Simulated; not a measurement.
## CuAu$_{3}$: single-point calculation

The run: single-point calculation of CuAu$_{3}$ (Pm-3m, 4 atoms in the cell). Method and program: DFT PBE, scalar-relativistic, plane waves, PAW, no spin polarisation.

The structure derives from an entry of the Crystallography Open Database. Figures and captions count atoms from 1; the log counts them from 0 in places.

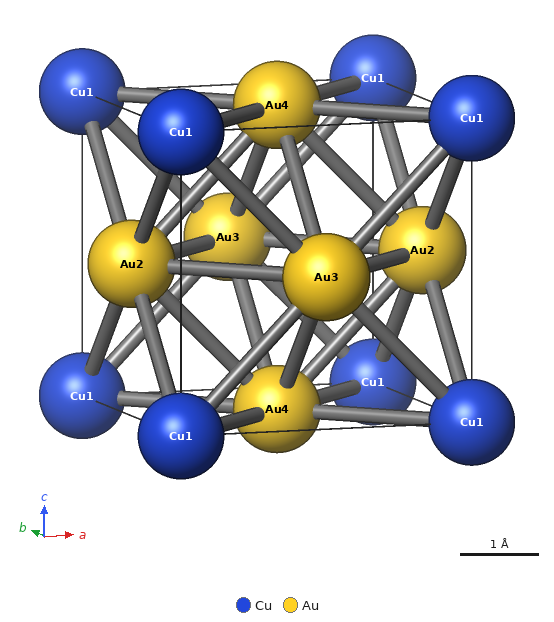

The structure (ball-and-stick view of the cell of the calculation, seen slightly off an axis; atoms are numbered from 1 in the order of the input). Near neighbours in the crystal (not all of them lie inside the picture): Cu has 12 Au at 2.81 Å; Au has 8 Au at 2.81 Å and 4 Cu at 2.81 Å.

**Input**
```yaml
crystal:
  lattice:
    - [3.9800001683, 0.0, 0.0]
    - [0.0, 3.9800001683, 0.0]
    - [0.0, 0.0, 3.9800001683]
  atoms:
    - { symbol: Cu, position: [0.0, 0.0, 0.0] }
    - { symbol: Au, position: [0.0, 0.5, 0.5] }
    - { symbol: Au, position: [0.5, 0.0, 0.5] }
    - { symbol: Au, position: [0.5, 0.5, 0.0] }
basis:
  ecutwfc: 420
  ecutrho_ratio: 4
kpoints:
  mp_grid: { grid: [8, 8, 8] }
hamiltonian:
  xc: pbe
scf:
  occupations: { method: gaussian, width: 0.05 }
output:
  forces: true
  stress: true
  eigenvalues: true
```

Run on 8 threads of Arm Neoverse V2, 24 GiB of memory available, shared host.

Launched with:
```bash
dft run input.yaml --threads 8 --pin off --max-ram 15360MiB --backend cpu --events-out ev --progress --plain --runs-dir out
```

**What the program printed**
```
Engine: dft, aarch64-unknown-linux-gnu
Pseudopotentials: kind: paw
Pseudopotential: Cu, paw, valence charge 19, recommended cutoff 420 eV (normal), Cu.paw
Pseudopotential: Au, paw, valence charge 19, recommended cutoff 420 eV (normal), Au.paw
Functional definition: PBE
  parameter kappa = 0.804
  parameter beta = 0.06672455060314922
  exchange = pbe_x(kappa = kappa, mu = beta*pi^2/3)
  correlation = pbe_c(beta = beta)
Crystal: 4 atoms, lattice volume = 63.045 Å³
Basis set: ecut = 420 eV, 1237 PW (Γ), exchange–correlation on 54×54×54 points (8 copies of the dense FFT grid, shifted against one another)
Bands: 46, of which v1, the nominal top of the filled ones, is band 38 counted from 1 (37 counted from 0)
Symmetry: 48 space group operations
Space group: Pm-3m (ITA 221), of the structure as read, at distance tolerance 4.0e-5 Å
k-points: 35 of 512
Non-local potential: Cu, projectors of the file, l = 0: 3, l = 1: 2, l = 2: 3, l = 3: 1
Non-local potential: Au, projectors of the file, l = 0: 3, l = 1: 2, l = 2: 2, l = 3: 1
PAW form: soft (Blöchl's): semilocal exchange-correlation on the pseudo side does not see the compensation charge
PAW one-centre angular grid: Cu, 590 points (default); XC on 64 Gauss nodes
PAW one-centre angular grid: Au, 590 points (default); XC on 64 Gauss nodes
Initial density: superposition of atomic densities (neutral atoms: chi_scale 0, normalization atom), corrected by the library's trained network
Initial wavefunctions: pseudopotential atomic-orbital guess
Functional: x = pbe(κ = 0.804, μ = 0.2195149727645171), c = pbe(β = 0.06672455060314922)
SCF iter   1: F=—  HF=-46073.155881 eV  |F-HF|=—  |Δ(HF+E_count)|=         —  Δρ=2.50e-3  dr2=2.23e-3  ethr=1.77e-3  ⟨swp⟩=6.2  Hψ=5459  notcnv=0  defer=9
preconditioner: auto → Kerker (q_TF=auto, 2.815 Å⁻¹)  [metal: Δε(μ)=0.024 eV  Ē_g=10.701 eV  σ=0.050 eV  W_gap=0.27  n_scr=26 (ndim 8)  ℏωp=31.0 eV  f_vac=0.000  D(μ)=1.65/eV (n_scr^D=6)]
SCF iter   2: F=—  HF=-46073.157721 eV  |F-HF|=—  |Δ(HF+E_count)|=   1.84e-3  Δρ=1.00e-3  dr2=2.83e-4  ethr=2.94e-6  ⟨swp⟩=2.0  Hψ=2970  notcnv=0  defer=43
SCF iter   3: F=—  HF=-46073.157935 eV  |F-HF|=—  |Δ(HF+E_count)|=   2.14e-4  Δρ=5.43e-4  dr2=1.55e-4  ethr=3.72e-7  ⟨swp⟩=2.0  Hψ=2700  notcnv=0  defer=43
SCF iter   4: F=—  HF=-46073.157955 eV  |F-HF|=—  |Δ(HF+E_count)|=   1.98e-5  Δρ=8.74e-5  dr2=6.77e-6  ethr=2.04e-7  ⟨swp⟩=2.0  Hψ=1682  notcnv=0  defer=43
SCF iter   5: F=—  HF=-46073.157964 eV  |F-HF|=—  |Δ(HF+E_count)|=   9.19e-6  Δρ=4.11e-5  dr2=6.27e-7  ethr=8.91e-9  ⟨swp⟩=2.2  Hψ=2219  notcnv=0  defer=43
SCF iter   6: F=-46073.157964 eV  HF=-46073.157964 eV  |F-HF|=1.41e-8  |Δ(HF+E_count)|=   5.38e-8  Δρ=6.94e-6  dr2=3.69e-8  ethr=1.32e-10  ⟨swp⟩=8.3  Hψ=6528  notcnv=0
SCF 1 converged in 6 iterations: F = -46073.157964 eV  dr2 = 3.69e-8
  greatest PAW one-centre occupation: 1.000 electrons in one spin orbital (limit 2), on the Au atom at site 3 (counted from 0), in its partial waves of l = 0
SCF converged after 6 iterations
Free energy (F): -46073.157964 eV
Harris-Foulkes:  -46073.157964 eV  (|F-HF|=1.41e-8)
Internal energy: -46073.155902 eV  (E = F + TS)
E sigma→0 (E₀):  -46073.156933 eV
Entropy (-TS):   -0.002063 eV (-0.516 meV/atom)
Fermi energy:    20.045210 eV
--- Per-component energies (eV) ---
  E_band       = -959.713557
  E_kinetic    = 2115.540245
  E_local      = -9331.492877  (includes V_loc(G=0)·N_el)
  E_nonlocal   = 618.738702
  E_hartree    = 4063.703113
  E_xc         = -774.044997
  E_vxc        = -941.981846  (∫ρ·V_xc dr)
  E_paw        = -30789.042338  (= ΣΔE_a)
  E_vpaw       = -1547.924218  (= ΣTr[D̂ρ^β])
  E_aug_tail   = 0.004671  (compensation charges beyond the density's cutoff)
  E_ewald      = -11976.562421
  E_smearing   = -0.002063  (= −TS)
  E_closure    = 0.000000  (closes the sum)
  Σ components = -46073.157964   (vs F -46073.157964, Δ=0.00e0)
--- Forces (eV/Å), atoms counted from 1 ---
  atom   1  Cu     0.00000000    -0.00000000     0.00000000
  atom   2  Au     0.00000000    -0.00000000     0.00000000
  atom   3  Au     0.00000000    -0.00000000     0.00000000
  atom   4  Au     0.00000000    -0.00000000     0.00000000
  max |Σ_I F_I| component: 2.45e-28 eV/Å
--- Stress (GPa, compression-positive) ---
        8.242336       0.000000       0.000000
        0.000000       8.242336       0.000000
        0.000000       0.000000       8.242336
  P = ⅓ Tr σ = 8.2423 GPa (82.423 kbar)
--- Band table (eV; the first three rows and the last of 35) ---
  k-point 0: bands = ["-92.0406", "-85.7025", "-85.6847", "-85.6847", "-49.4357", "-49.4357", "-49.4357", "-37.2522", "-37.2522", "-37.2522", "-37.1142", "-37.1142", "-37.1142", "-37.0520", "-37.0520", "-37.0520", "10.0420", "12.4741", "13.3046", "13.3046", "13.3046", "13.4194", "13.4194", "15.8490", "15.8490", "15.8490", "17.1121", "17.1121", "18.0667", "18.3390", "18.3390", "18.4491", "18.4491", "18.4491", "18.5488", "18.5488", "18.5488", "20.9961", "20.9961", "20.9961", "25.9783", "25.9783", "26.7752", "29.7647", "29.7647", "29.7647"]
  k-point 1: bands = ["-92.0406", "-85.7019", "-85.6853", "-85.6847", "-49.4357", "-49.4357", "-49.4357", "-37.2481", "-37.2481", "-37.2450", "-37.1153", "-37.1153", "-37.1144", "-37.0598", "-37.0551", "-37.0551", "10.2271", "12.5854", "13.3548", "13.4017", "13.4017", "13.4490", "13.5579", "15.7735", "15.8702", "15.8702", "16.9879", "17.1350", "17.9238", "17.9238", "17.9345", "18.2642", "18.3023", "18.4176", "18.4176", "18.4494", "18.5490", "19.9343", "21.6790", "21.6790", "25.9346", "26.1819", "27.6805", "29.7512", "29.7512", "29.7984"]
  k-point 2: bands = ["-92.0406", "-85.7002", "-85.6870", "-85.6847", "-49.4357", "-49.4357", "-49.4357", "-37.2372", "-37.2372", "-37.2244", "-37.1188", "-37.1188", "-37.1149", "-37.0820", "-37.0626", "-37.0626", "10.7606", "12.8836", "13.4900", "13.5032", "13.6878", "13.6878", "13.9454", "15.5780", "15.8879", "15.8879", "16.6381", "17.0275", "17.0275", "17.1808", "17.5586", "17.9380", "18.1417", "18.1417", "18.2193", "18.2680", "18.4501", "18.5493", "23.0288", "23.0288", "25.7673", "25.8221", "29.0633", "29.0633", "29.4992", "29.6702"]
  k-point 34: bands = ["-92.0405", "-85.6906", "-85.6906", "-85.6906", "-49.4358", "-49.4358", "-49.4358", "-37.3321", "-37.2125", "-37.2125", "-37.2125", "-37.0801", "-37.0801", "-37.0453", "-37.0453", "-37.0453", "12.7102", "12.7745", "12.7745", "12.7745", "14.9809", "14.9809", "14.9809", "15.7945", "15.7945", "15.7945", "16.3344", "16.3344", "18.0944", "18.0944", "18.0944", "18.3492", "18.3492", "18.3492", "18.3860", "18.3860", "18.8879", "18.9331", "18.9331", "18.9331", "23.0296", "23.0296", "23.0296", "24.1712", "34.6781", "35.0487"]
```

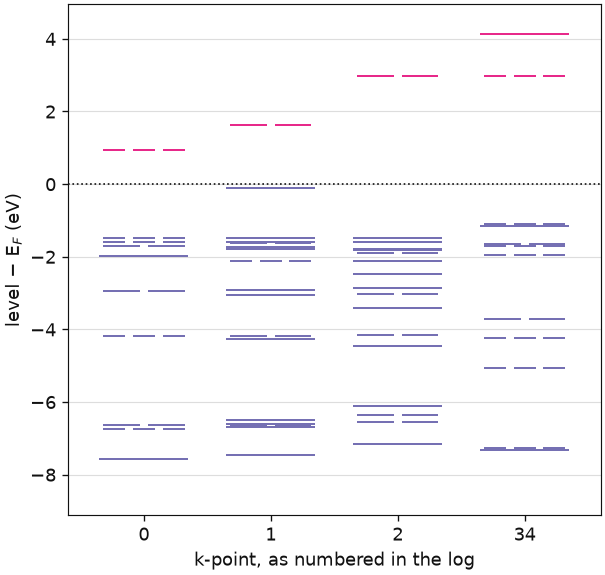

Kohn–Sham levels near the Fermi level (dotted) at the few k-points that the log prints; levels within 0.02 eV of each other stand side by side. The system is metallic on the full mesh.

**Key numbers**

- outcome: converged
- space group (tolerance 0.01 Å): Pm-3m (221)
- electrons treated: 76
- free energy: −46073.1580 eV
- Fermi energy: 20.045 eV
- gap on the k-point mesh: none (metallic)
- pressure: 8.24 GPa
- largest force (length of the vector): under 0.001 eV/Å
- wall time: 1.4 s (CPU time 5.8 s)
- peak memory: 0.48 GiB

**Remarks**

Spin–orbit coupling is left out, which matters for Au. The cell is under a pressure of 8.2 GPa at this level, so it is not at its equilibrium volume.
